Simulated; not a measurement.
# BN: electron bands

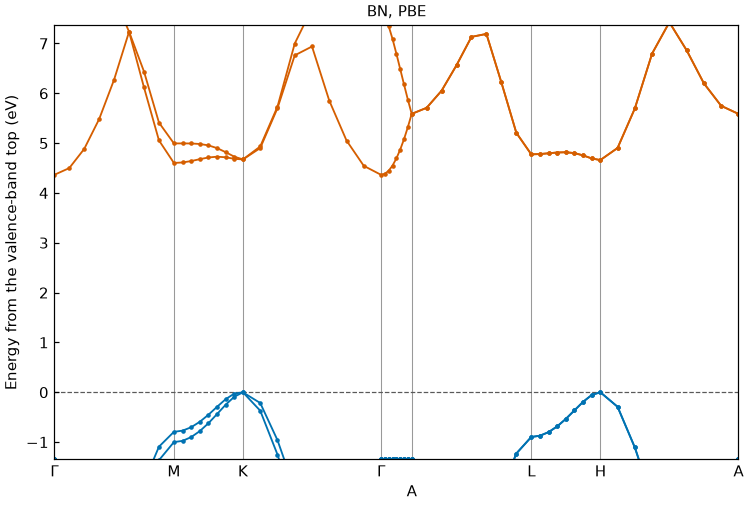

BN in the hexagonal space group P6₃/mmc; a = 2.512 Å and c = 8.495 Å. The bands below were computed with PBE (a plane-wave cutoff of 420 eV and 12 × 12 × 4 k-points). Dots are the computed points. Zero is the top of the valence band.

On the lines shown, the highest filled state is at H, the lowest empty one at Γ. That makes an indirect gap of 4.36 eV. Vertical transitions start at 4.66 eV, at H. Another maximum, at K, lies only 2 meV lower. Gaps from PBE tend to fall short of measured ones, often by a third or more.

```
point  highest filled (eV)  lowest empty (eV)  difference (eV)
    Γ                −1.35               4.36             5.71
    M                −0.79               4.60             5.40
    K                 0.00               4.67             4.68
    A                −1.35               5.59             6.93
    L                −0.90               4.78             5.67
    H                 0.00               4.66             4.66
```

Some of these levels lie outside the frame of the plot.

Measured cost of the runs behind these results (PBE, BN, 4 atoms, k-mesh 12×12×4, cutoff 420 eV), all on 2 threads of Arm Neoverse V1, shared host:

| run | dense mesh | wall time |
| --- | --- | --- |
| cell relaxation | – | 17 s |
| SCF, dense-mesh levels and bands, from a saved state | 27×27×8 | 6.1 s |
